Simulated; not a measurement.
## Charge state −1 of Cu_Zr in ZrO2 (P2_1/c)

How does the lattice of ZrO2 (P2_1/c) respond to Cu_Zr at charge −1, and which states lie at the filling edge? The model is a cell of 96 host atoms with 1 Zr taken out and 1 Cu put in.

Method: plane-wave PAW DFT, r2SCAN; relaxation and single points of a defect supercell at fixed charge in a uniform background.

**1. Starting point**

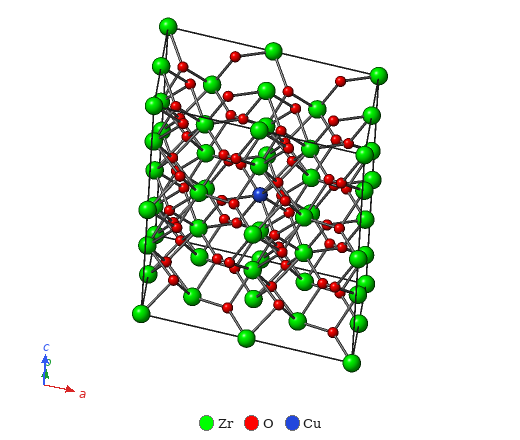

Start, viewed slightly off an axis; zirconium green, oxygen red, copper blue. Bonds to atoms that aren't drawn are left out. Some periodic images of atoms are drawn too.

The cell holds 96 atoms: 31 Zr, 64 O and 1 Cu. Cell: a = 10.304 Å, b = 10.454 Å, c = 10.658 Å, α = 90.0°, β = 99.4°, γ = 90.0°. It derives from ZrO2 (space group P2_1/c). Nearest the centre at fractional (0.638, 0.521, 0.605): Cu88 at 0.00 Å, O90 at 2.05 Å, O24 at 2.07 Å, O68 at 2.15 Å, O77 at 2.16 Å, O91 at 2.17 Å, O93 at 2.26 Å, O58 at 2.27 Å. The cell carries charge −1.

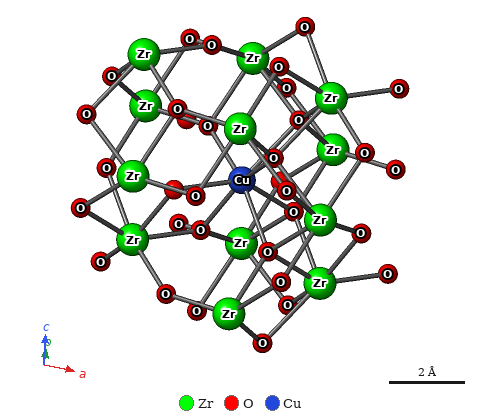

The atoms within 5 Å of the centre.

The host's dielectric constants go in as inputs: principal values (4.99, 5.46, 5.48) for the electrons alone, principal values (17.55, 22.75, 24.92) with the ions, computed on the host (DFPT, PBEsol, on the r2SCAN cell), and a cell off the functional's own equilibrium shifts the ionic part.

The cell's shortest repeat is 10.3 Å.

The total moment is held at 2 μB.

**2. Relaxing the atoms, r2SCAN**

Each atom starts 0.05 Å or so off its site in a random direction. Forces are taken at one point at (¼, ¼, ¼). The cell holds 1 electron more than the neutral one, with a uniform background that keeps it neutral on the whole. The moment is locked at 2 μB to get this spin state; other moments, where tried, are runs of their own.

qm1_M2.relax/input.yaml

```yaml
crystal:
  lattice:
    - [10.30448712, 0.0, 0.00352834]
    - [0.0, 10.45403705, 0.0]
    - [-1.74354127, 0.0, 10.51483505]
  atoms:
    - { symbol: Zr, position: [0.36192815, 0.47894413, 0.39512011] }
    - { symbol: Zr, position: [0.36192815, 0.27105587, 0.14512011] }
[... 7 atom lines left out ...]
    - { symbol: O, position: [0.22480158, 0.37131398, 0.48895345] }
    - { symbol: O, position: [0.4653976, 0.33315554, 0.32798761] }
[... 1 atom line left out ...]
    - { symbol: Zr, position: [0.36192815, 0.47894413, 0.89512011] }
    - { symbol: Zr, position: [0.36192815, 0.27105587, 0.64512011] }
[... 8 atom lines left out ...]
    - { symbol: O, position: [0.4653976, 0.33315554, 0.82798761] }
    - { symbol: O, position: [0.4653976, 0.41684446, 0.57798761] }
[... 4 atom lines left out ...]
    - { symbol: O, position: [0.0346024, 0.58315554, 0.42201239] }
[... 3 atom lines left out ...]
    - { symbol: O, position: [0.27519842, 0.62131398, 0.26104655] }
[... 1 atom line left out ...]
    - { symbol: O, position: [0.4653976, 0.83315554, 0.32798761] }
[... 2 atom lines left out ...]
    - { symbol: Zr, position: [0.36192815, 0.77105587, 0.64512011] }
[... 2 atom lines left out ...]
    - { symbol: O, position: [0.0346024, 0.58315554, 0.92201239] }
    - { symbol: O, position: [0.0346024, 0.66684446, 0.67201239] }
    - { symbol: O, position: [0.27519842, 0.62868602, 0.51104655] }
[... 1 atom line left out ...]
    - { symbol: O, position: [0.27519842, 0.62131398, 0.76104655] }
[... 1 atom line left out ...]
    - { symbol: O, position: [0.4653976, 0.83315554, 0.82798761] }
    - { symbol: O, position: [0.4653976, 0.91684446, 0.57798761] }
    - { symbol: Zr, position: [0.86192815, 0.47894413, 0.39512011] }
[... 1 atom line left out ...]
    - { symbol: Zr, position: [0.63807185, 0.22894413, 0.35487989] }
[... 4 atom lines left out ...]
    - { symbol: O, position: [0.72480158, 0.37868602, 0.23895345] }
[... 1 atom line left out ...]
    - { symbol: O, position: [0.72480158, 0.37131398, 0.48895345] }
[... 2 atom lines left out ...]
    - { symbol: Zr, position: [0.86192815, 0.47894413, 0.89512011] }
    - { symbol: Zr, position: [0.86192815, 0.27105587, 0.64512011] }
    - { symbol: Zr, position: [0.63807185, 0.22894413, 0.85487989] }
[... 2 atom lines left out ...]
    - { symbol: O, position: [0.5346024, 0.16684446, 0.67201239] }
    - { symbol: O, position: [0.77519842, 0.12868602, 0.51104655] }
    - { symbol: O, position: [0.72480158, 0.37868602, 0.73895345] }
    - { symbol: O, position: [0.77519842, 0.12131398, 0.76104655] }
    - { symbol: O, position: [0.72480158, 0.37131398, 0.98895345] }
    - { symbol: O, position: [0.9653976, 0.33315554, 0.82798761] }
    - { symbol: O, position: [0.9653976, 0.41684446, 0.57798761] }
[... 2 atom lines left out ...]
    - { symbol: Zr, position: [0.63807185, 0.72894413, 0.35487989] }
[... 1 atom line left out ...]
    - { symbol: O, position: [0.5346024, 0.58315554, 0.42201239] }
    - { symbol: O, position: [0.5346024, 0.66684446, 0.17201239] }
    - { symbol: O, position: [0.77519842, 0.62868602, 0.01104655] }
[... 1 atom line left out ...]
    - { symbol: O, position: [0.77519842, 0.62131398, 0.26104655] }
    - { symbol: O, position: [0.72480158, 0.87131398, 0.48895345] }
[... 3 atom lines left out ...]
    - { symbol: Zr, position: [0.86192815, 0.77105587, 0.64512011] }
    - { symbol: Zr, position: [0.63807185, 0.72894413, 0.85487989] }
    - { symbol: Cu, position: [0.63807185, 0.52105587, 0.60487989], spin: 2.0 }
    - { symbol: O, position: [0.5346024, 0.58315554, 0.92201239] }
    - { symbol: O, position: [0.5346024, 0.66684446, 0.67201239] }
    - { symbol: O, position: [0.77519842, 0.62868602, 0.51104655] }
    - { symbol: O, position: [0.72480158, 0.87868602, 0.73895345] }
    - { symbol: O, position: [0.77519842, 0.62131398, 0.76104655] }
[... 2 atom lines left out ...]
    - { symbol: O, position: [0.9653976, 0.91684446, 0.57798761] }
  host:
    repeats: [2, 2, 2]
    atoms:
      - { symbol: Zr, position: [0.7238563, 0.95788826, 0.79024022] }
      - { symbol: Zr, position: [0.7238563, 0.54211174, 0.29024022] }
      # ... 10 more atoms of the perfect host
total_charge: -1
basis:
  ecutwfc: 500
  xc_grid: 2
hamiltonian:
  xc: r2scan
  pseudopotentials: { kind: paw, paw: { folder: soft_1 } }
kpoints:
  mp_grid: { grid: [1, 1, 1], shift: [0.25, 0.25, 0.25] }
magnetization:
  spin_polarized: true
  initial_magnetization: 2
  spin_locking: { lock_magnetization: hard }
scf:
  occupations: { method: fixed }
  max_iter: 60
output:
  forces: true
  charged_corrections:
    epsilon: [[5.41, 0.0, 0.17], [0.0, 5.46, 0.0], [0.17, 0.0, 5.06]]
    static_epsilon: [[24.57, 0.0, 1.56], [0.0, 22.75, 0.0], [1.56, 0.0, 17.9]]
    defect_position: [0.638072, 0.521056, 0.60488]
relax:
  f_tol: 0.02
  max_steps: 80
  random_displacement: { amplitude: 0.05, seed: 8534 }
checkpoint:
  write: "../qm1_M2.relax.run"
  compress: false
  write_wavefunctions: true
  write_every: 100000
```

On the command line:

```
> dft run input.yaml --threads 5 --pin off --max-ram 37683MiB --backend cuda --events-out ev --progress --plain --runs-dir out
```

Numbers of over 12 decimals in the logs are rounded to 6 here.

What it wrote:

```text
[... repeated set-up lines and file paths are left out, and long positions are rounded to six places ...]
Warning: This run holds its total moment fixed (magnetization.spin_locking.lock_magnetization: hard) and mixes its density by anderson or broyden (scf.mixing.algorithm, typed or taken by auto). [...]
Engine: dft, x86_64-unknown-linux-gnu
Pseudopotentials: kind: paw
Pseudopotential: Zr, paw, valence charge 12, recommended cutoff 500 eV (meta_gga), soft_1/Zr.paw
Pseudopotential: O, paw, valence charge 6, recommended cutoff 500 eV (meta_gga), soft_1/O.paw
Pseudopotential: Cu, paw, valence charge 19, recommended cutoff 500 eV (meta_gga), soft_1/Cu.paw
Functional definition: r2SCAN
  parameter k0 = 0.174
  parameter k1 = 0.065
  parameter a1 = 4.9479
  exchange = r2scan_x(k0 = k0, k1 = k1, a1 = a1)
  correlation = r2scan_c
device memory: the entry about to start is reckoned to put 9.9 GiB on a device that reports 54.4 GiB free
GPU FFT provider: cuFFT
GPU libraries: cuBLAS 13.8.2, cuFFT 12.4.0, cuSOLVER 12.3.4
Crystal: 96 atoms, lattice volume = 1132.759 Å³
Basis set: ecut = 500 eV, 28759 PW (Γ), exchange–correlation on 160×160×160 points (8 copies of the dense FFT grid, shifted against one another)
Bands: 485, of which v1, the nominal top of the filled ones, is band 388 counted from 1 (387 counted from 0)
Symmetry: 1 space group operations
k-points: 1
Non-local potential: Zr, projectors of the file, l = 0: 3, l = 1: 2, l = 2: 2, l = 3: 1
Non-local potential: O, projectors of the file, l = 0: 2, l = 1: 2, l = 2: 1
Non-local potential: Cu, projectors of the file, l = 0: 3, l = 1: 2, l = 2: 3, l = 3: 1
PAW form: soft (Blöchl's): semilocal exchange-correlation on the pseudo side does not see the compensation charge
PAW frozen core: Zr, regenerated for the run's functional (the file was generated under x = pbe(κ = 0.804, μ = 0.219515), c = pbe(β = 0.066725))
PAW frozen core: O, regenerated for the run's functional (the file was generated under x = pbe(κ = 0.804, μ = 0.219515), c = pbe(β = 0.066725))
PAW frozen core: Cu, regenerated for the run's functional (the file was generated under x = pbe(κ = 0.804, μ = 0.219515), c = pbe(β = 0.066725))
PAW one-centre angular grid: Zr, 590 points (default); XC on 160 Gauss nodes
PAW one-centre angular grid: O, 302 points (default); XC on 160 Gauss nodes
PAW one-centre angular grid: Cu, 590 points (default); XC on 160 Gauss nodes
Initial density: superposition of atomic densities (chi_scale 0.1, normalization cell, long waves kept (reshape's long-wave potential 0.19 eV rms))
Starting moments: Σ|m| = 2 μB on 1 of 96 sites
Initial wavefunctions: pseudopotential atomic-orbital guess
GPU buffer pool allocated for 512000 grid points (all kernels)
GPU transforms: local potential: pruned to the plane-wave sphere, on 75×80×80; band sums: pruned to the plane-wave sphere, on 80×80×80
Functional: x = r2scan, c = r2scan; τ floored in thin density (d = 2e-4 eV/Å³)
SCF iter   1: F=—  HF=-173232.641958 eV  |F-HF|=—  |Δ(HF+E_count)|=         —  Δρ=3.64e-2 (↑3.64e-2 ↓3.61e-2)  dr2=6.14e1  dr2_τ=2.15e0  dr2_m=2.50e-1  M=2.000 μB ∫|m|=2.066 μB  β_m=1.20  ethr=3.10e-3  ⟨swp⟩=5.0  Hψ=2683  notcnv=0  defer=185
preconditioner: auto → Resta (q_TF=auto, 2.562 Å⁻¹)  ε∞=5.3  [insulator: Δε(μ)=0.280 eV  Ē_g=12.162 eV  n_scr=316 (ndim 8)  ℏωp=25.2 eV  f_vac=0.000  ε∞_Penn≈5.3]
spin=Collinear: Resta preconditioning applied to the charge; magnetization (m = ρ↑ − ρ↓) channel mixes plain (no charge-response kernel on spin).
SCF iter   2: F=—  HF=-173231.869726 eV  |F-HF|=—  |Δ(HF+E_count)|=   7.72e-1  Δρ=2.54e-2 (↑2.34e-2 ↓2.54e-2)  dr2=2.00e1  dr2_τ=2.81e-1  dr2_m=1.19e0  M=2.000 μB ∫|m|=2.121 μB  β_m=1.20  ethr=3.10e-3  ⟨swp⟩=3.5  Hψ=1826  notcnv=0  defer=188  κ⁻¹=1.0e0(r=1)
SCF iter   3: F=—  HF=-173232.964412 eV  |F-HF|=—  |Δ(HF+E_count)|=    1.09e0  Δρ=1.88e-2 (↑1.58e-2 ↓1.88e-2)  dr2=9.95e0  dr2_τ=1.31e-1  dr2_m=5.90e-1  M=2.000 μB ∫|m|=2.241 μB  β_m=1.20  ethr=2.58e-3  ⟨swp⟩=2.5  Hψ=1817  notcnv=0  defer=188  κ⁻¹=2.6e-1(r=2)
SCF iter   4: F=—  HF=-173235.366723 eV  |F-HF|=—  |Δ(HF+E_count)|=    2.40e0  Δρ=9.59e-3 (↑9.47e-3 ↓9.59e-3)  dr2=3.10e0  dr2_τ=4.46e-2  dr2_m=2.95e-2  M=2.000 μB ∫|m|=2.235 μB  β_m=1.20  ethr=1.28e-3  ⟨swp⟩=2.0  Hψ=1692  notcnv=0  defer=190  κ⁻¹=5.3e-2(r=3)
SCF iter   5: F=—  HF=-173235.598868 eV  |F-HF|=—  |Δ(HF+E_count)|=   2.32e-1  Δρ=4.90e-3 (↑3.66e-3 ↓4.90e-3)  dr2=6.49e-1  dr2_τ=8.54e-3  dr2_m=1.65e-2  M=2.000 μB ∫|m|=2.231 μB  β_m=1.20  ethr=4.00e-4  ⟨swp⟩=2.0  Hψ=1489  notcnv=0  defer=190  κ⁻¹=1.3e-2(r=4)
SCF iter   6: F=—  HF=-173235.641993 eV  |F-HF|=—  |Δ(HF+E_count)|=   4.31e-2  Δρ=2.48e-3 (↑1.72e-3 ↓2.48e-3)  dr2=1.90e-1  dr2_τ=1.74e-3  dr2_m=4.32e-3  M=2.000 μB ∫|m|=2.239 μB  β_m=1.20  ethr=8.37e-5  ⟨swp⟩=2.0  Hψ=1691  notcnv=0  defer=190  κ⁻¹=9.1e-4(r=5)
SCF iter   7: F=—  HF=-173235.664754 eV  |F-HF|=—  |Δ(HF+E_count)|=   2.28e-2  Δρ=1.43e-3 (↑9.14e-4 ↓1.43e-3)  dr2=5.43e-2  dr2_τ=5.28e-4  dr2_m=2.65e-3  M=2.000 μB ∫|m|=2.245 μB  β_m=1.20  ethr=2.44e-5  ⟨swp⟩=2.0  Hψ=1564  notcnv=0  defer=190  κ⁻¹=3.1e-4(r=6)
SCF iter   8: F=—  HF=-173235.667404 eV  |F-HF|=—  |Δ(HF+E_count)|=   2.65e-3  Δρ=1.16e-3 (↑4.04e-4 ↓1.16e-3)  dr2=1.41e-2  dr2_τ=8.01e-5  dr2_m=2.00e-3  M=2.000 μB ∫|m|=2.247 μB  β_m=1.20  ethr=7.00e-6  ⟨swp⟩=2.5  Hψ=1374  notcnv=0  defer=190  κ⁻¹=6.8e-5(r=7)
SCF iter   9: F=—  HF=-173235.673606 eV  |F-HF|=—  |Δ(HF+E_count)|=   6.20e-3  Δρ=7.58e-4 (↑3.24e-4 ↓7.58e-4)  dr2=7.59e-3  dr2_τ=3.94e-5  dr2_m=6.51e-4  M=2.000 μB ∫|m|=2.243 μB  β_m=1.20  ethr=1.82e-6  ⟨swp⟩=2.0  Hψ=1562  notcnv=0  defer=189  κ⁻¹=1.9e-5(r=8)
SCF iter  10: F=—  HF=-173235.673372 eV  |F-HF|=—  |Δ(HF+E_count)|=   2.34e-4  Δρ=5.72e-4 (↑1.60e-4 ↓5.72e-4)  dr2=4.48e-3  dr2_τ=1.55e-5  dr2_m=5.08e-4  M=2.000 μB ∫|m|=2.242 μB  β_m=1.20  ethr=9.78e-7  ⟨swp⟩=2.0  Hψ=1653  notcnv=0  defer=188  κ⁻¹=1.8e-5(r=8)
SCF iter  11: F=—  HF=-173235.673124 eV  |F-HF|=—  |Δ(HF+E_count)|=   2.48e-4  Δρ=7.02e-5 (↑7.01e-5 ↓7.02e-5)  dr2=1.42e-4  dr2_τ=2.46e-6  dr2_m=7.95e-6  M=2.000 μB ∫|m|=2.240 μB  β_m=1.20  ethr=5.77e-7  ⟨swp⟩=2.0  Hψ=1562  notcnv=0  defer=188  κ⁻¹=1.6e-5(r=8)
SCF iter  12: F=—  HF=-173235.673211 eV  |F-HF|=—  |Δ(HF+E_count)|=   8.69e-5  Δρ=4.42e-5 (↑4.22e-5 ↓4.42e-5)  dr2=4.85e-5  dr2_τ=6.45e-7  dr2_m=2.98e-7  M=2.000 μB ∫|m|=2.240 μB  β_m=1.20  ethr=1.83e-8  ⟨swp⟩=2.0  Hψ=1562  notcnv=0  defer=188  κ⁻¹=1.8e-5(r=8)
[...]
SCF iter   3: F=—  HF=-173238.274160 eV  |F-HF|=—  |Δ(HF+E_count)|=   4.63e-5  Δρ=8.48e-5 (↑8.48e-5 ↓8.13e-5)  dr2=1.51e-4  dr2_τ=3.28e-6  dr2_m=6.21e-7  M=2.000 μB ∫|m|=2.233 μB  β_m=1.20  ethr=3.68e-8  ⟨swp⟩=2.0  Hψ=1179  notcnv=0  defer=181  κ⁻¹=1.1e-2(r=2)
SCF iter   4: F=—  HF=-173238.274202 eV  |F-HF|=—  |Δ(HF+E_count)|=   4.15e-5  Δρ=3.64e-5 (↑3.22e-5 ↓3.64e-5)  dr2=2.76e-5  dr2_τ=5.80e-7  dr2_m=1.35e-6  M=2.000 μB ∫|m|=2.233 μB  β_m=1.20  ethr=1.95e-8  ⟨swp⟩=2.0  Hψ=1562  notcnv=0  defer=181  κ⁻¹=5.1e-3(r=3)
SCF iter   5: F=—  HF=-173238.275705 eV  |F-HF|=—  |Δ(HF+E_count)|=   1.50e-3  Δρ=1.26e-5 (↑1.14e-5 ↓1.26e-5)  dr2=3.21e-6  dr2_τ=6.31e-8  dr2_m=7.85e-8  M=2.000 μB ∫|m|=2.233 μB  β_m=1.20  ethr=3.56e-9  ⟨swp⟩=2.0  Hψ=1565  notcnv=0  defer=181  κ⁻¹=6.6e-4(r=4)
SCF iter   6: F=—  HF=-173238.275707 eV  |F-HF|=—  |Δ(HF+E_count)|=   1.33e-6  Δρ=8.29e-6 (↑8.29e-6 ↓8.12e-6)  dr2=1.21e-6  dr2_τ=2.28e-8  dr2_m=1.77e-8  M=2.000 μB ∫|m|=2.233 μB  β_m=1.20  ethr=4.14e-10  ⟨swp⟩=2.0  Hψ=1405  notcnv=0  defer=181  κ⁻¹=1.5e-4(r=5)
SCF iter   7: F=—  HF=-173238.275707 eV  |F-HF|=—  |Δ(HF+E_count)|=   7.09e-7  Δρ=3.64e-6 (↑3.64e-6 ↓3.64e-6)  dr2=2.22e-7  dr2_τ=5.21e-9  dr2_m=3.88e-9  M=2.000 μB ∫|m|=2.233 μB  β_m=1.20  ethr=1.56e-10  ⟨swp⟩=2.0  Hψ=1565  notcnv=0  defer=181  κ⁻¹=5.1e-5(r=6)
SCF iter   8: F=-173238.275708 eV  HF=-173238.275708 eV  |F-HF|=3.44e-8  |Δ(HF+E_count)|=   2.10e-7  Δρ=1.37e-6 (↑1.21e-6 ↓1.37e-6)  dr2=3.76e-8  dr2_τ=8.51e-10  dr2_m=6.40e-10  M=2.000 μB ∫|m|=2.233 μB  ethr=1.29e-11  ⟨swp⟩=3.0  Hψ=2530  notcnv=0
SCF 7 converged in 8 iterations: F = -173238.275708 eV  dr2 = 3.76e-8
relax step   7: F+E_penalty+E_count = -173238.27570772 eV  Δ(F+E_penalty+E_count) = -4.271e-4 eV  max|allowed force component| = 1.680e-2 eV/Å  Δτ_max = 0.0130 Å  (8 SCF iters, accepted)
NSCF: frozen V_eff on 1 k-points
the band table was solved once a step of the walk had ended and its energy, with any forces and stress, was formed, with the checks that follow a solve (4944 applications of the Hamiltonian). They found nothing against the state; [...]
iter 1 solved again at ethr=4.99e-12 eV; its pass at ethr=3.10e-3 eV (dr2=3.87e-8 eV) is discarded
SCF iter   1: F=—  HF=-173238.275708 eV  |F-HF|=—  |Δ(HF+E_count)|=         —  Δρ=1.37e-6 (↑1.21e-6 ↓1.37e-6)  dr2=3.76e-8  dr2_τ=8.50e-10  dr2_m=6.39e-10  M=2.000 μB ∫|m|=2.233 μB  β_m=1.20  ethr=4.99e-12  ⟨swp⟩=2.0  Hψ=3468  notcnv=0
SCF iter   2: F=-173238.275708 eV  HF=-173238.275708 eV  |F-HF|=2.41e-8  |Δ(HF+E_count)|=   1.76e-8  Δρ=9.56e-7 (↑9.31e-7 ↓9.56e-7)  dr2=2.03e-8  dr2_τ=4.35e-10  dr2_m=2.98e-10  M=2.000 μB ∫|m|=2.233 μB  ethr=4.84e-12  ⟨swp⟩=2.5  Hψ=1947  notcnv=0
SCF 8 converged in 2 iterations: F = -173238.275708 eV  dr2 = 2.03e-8
NSCF: frozen V_eff on 1 k-points
the band table was solved once a step of the walk had ended and its energy, with any forces and stress, was formed, with the checks that follow a solve (3564 applications of the Hamiltonian). They found nothing against the state; [...]
SCF converged after 2 iterations
Stability not checked: this state was not tested for a lower state beside it, because the mixer in use, unlike msr1, does not test its closes by its own steps (another_mixer; see scf.mixing.algorithm and scf.lower_state_search)
Magnetization: 2.0000 μB (389.0000 up, 387.0000 down)
Absolute magnetization: 2.2335 μB (∫|ρ↑−ρ↓|, with the PAW one-centre terms)
Spin contamination: 0.0062 ħ² per cell (⟨S²⟩ above its minimum at these occupations)
Per-site moments (μB) at R_I (Å): [(-0.00218626, 0.848467), (-4.87178013099971e-5, 0.845001), (0.000153333, 0.844321), [... 93 left out ...]
Free energy (F): -173238.275708 eV
Harris-Foulkes:  -173238.275708 eV  (|F-HF|=2.41e-8)
Internal energy: -173238.275708 eV  (E = F + TS)
E sigma→0 (E₀):  -173238.275708 eV
Fermi energy:    9.864303 (↑ 9.842255, ↓ 9.864303) eV
--- Per-component energies (eV) ---
  E_band       = -4117.854586
  E_kinetic    = 20981.857042
  E_local      = -45630.528961  (includes V_loc(G=0)·N_el)
  E_nonlocal   = 6409.054948
  E_hartree    = 16450.380918
  E_xc         = -9304.619983
  E_vxc        = -13009.728878  (∫ρ·V_xc dr)
  E_paw        = -104752.657579  (= ΣΔE_a)
  E_vpaw       = -6564.992082  (= ΣTr[D̂ρ^β])
  E_aug_tail   = 0.017494  (compensation charges beyond the density's cutoff)
  E_vtau       = 795.704960  (kinetic-family band-sum trace: ∫τ·v_τ [+ j·A + Jᵃ·Aᵃ] dr)
  E_ewald      = -57384.327252
  E_core_change = -7.452335  (= ΣΔE_core)
  E_smearing   = -0.000000  (= −TS)
  E_closure    = 0.000000  (closes the sum)
  E_deformation_potential = -19.907842  (in the stress; not in F)
  Σ components = -173238.275708   (vs F -173238.275708, Δ=0.00e0)
--- Forces (eV/Å), atoms counted from 1 ---
  atom   1  Zr    -0.01680175    -0.00974856    -0.00233974
  atom   2  Zr    -0.00027522    -0.00415836     0.00300231
  [... 21 atoms left out ...]
  atom  24  O     -0.01000354    -0.00821924    -0.00867565
  [... 33 atoms left out ...]
  atom  58  O      0.00257124     0.00087491    -0.00093757
  [... 9 atoms left out ...]
  atom  68  O      0.00908396    -0.00464316     0.01165402
  [... 8 atoms left out ...]
  atom  77  O      0.01115105    -0.00384037     0.01113565
  [... 9 atoms left out ...]
  atom  87  Zr     0.00023098    -0.00256158    -0.00039938
  atom  88  Cu    -0.00029891     0.01325863     0.00069129
  [... 1 atom left out ...]
  atom  90  O     -0.00027842     0.00729004     0.00411458
  atom  91  O      0.01069525     0.00845758    -0.01333538
  [... 1 atom left out ...]
  atom  93  O     -0.00193971    -0.00048478    -0.00365050
  [... 3 atoms left out ...]
  max |Σ_I F_I| component: 4.55e-4 eV/Å
--- Charged-cell corrections in eV (Makov–Payne, q = -1.000 e, ε = [[24.570, 0.000, 1.560], [0.000, 22.750, 0.000], [1.560, 0.000, 17.900]]) ---
  F (periodic)     = -173238.275708  (uncorrected; the corrections below are reported, never added to it)
  E_corr1          = +0.090423  (monopole, q²α_M/2ε̄L, of the cell on which ε is isotropic)
  F Makov-Payne    = -173238.185285  (F + E_corr1; no measured alignment; for a localised charge, not one spread in a band: unchecked)
  no potential alignment in this run, which stands beside a crystal: run the host's input off dft write-host-input, and read the two finished runs by dft place-levels (neither reads a slab, a wire or a sheet, whose cell leaves a vacuum)
--- Band table (eV) ---
  k-point 0 ↑: bands = ["-107.8265", "-63.6245", "-63.6048", "-63.5117", [... 477 left out ...] "17.3945", "17.4114", "17.4791", "17.5175"]
  k-point 0 ↓: bands = ["-105.9746", "-61.8135", "-61.7928", "-61.7794", [... 477 left out ...] "17.4027", "17.4382", "17.4869", "17.5229"]
--- Relaxed structure (7 steps of the walk, 7 accepted, 0 SCFs on fresh bases) ---
  F+E_penalty+E_count = -173238.27570772 eV   max|allowed force component| = 1.680e-2 eV/Å
  atoms:
    - { symbol: Zr, position: [0.358831, 0.476638, 0.394160] }
    - { symbol: Zr, position: [0.360812, 0.270302, 0.143725] }
    [... 21 atoms left out ...]
    - { symbol: O, position: [0.461657, 0.416612, 0.575034] }
    [... 33 atoms left out ...]
    - { symbol: O, position: [0.718883, 0.371385, 0.489591] }
    [... 9 atoms left out ...]
    - { symbol: O, position: [0.724770, 0.385829, 0.739462] }
    [... 8 atoms left out ...]
    - { symbol: O, position: [0.531105, 0.582200, 0.419774] }
    [... 9 atoms left out ...]
    - { symbol: Zr, position: [0.640965, 0.723069, 0.852055] }
    - { symbol: Cu, position: [0.622306, 0.512664, 0.581774] }
    [... 1 atom left out ...]
    - { symbol: O, position: [0.541913, 0.659548, 0.668883] }
    - { symbol: O, position: [0.769625, 0.624767, 0.514800] }
    [... 1 atom left out ...]
    - { symbol: O, position: [0.792660, 0.635817, 0.777363] }
    [... 3 atoms left out ...]
```

It took 21 s on 1 × NVIDIA H100 80GB HBM3 with 5 threads of AMD EPYC 7R13 (Zen 3), shared host; peak memory 3.2 GiB; 42 s of CPU time.

(Part 1 of 2 ends here.)

[Logs are printed without paths, hosts, clocks, repeated set-up lines and the standing remarks that a program may print on its own settings, such as how far it seeks lower states.]

[Hosts, paths, dates, database ids (printed as entryN), source tags and the programs' standing remarks are cut or masked in the printed files.]

[A defect's name tells the site on which it was built; relaxed atoms can leave that site.]

[For some hosts the program warned that the k-mesh of the response run may be too coarse for force constants and the static dielectric constant; such warnings are not shown here.]
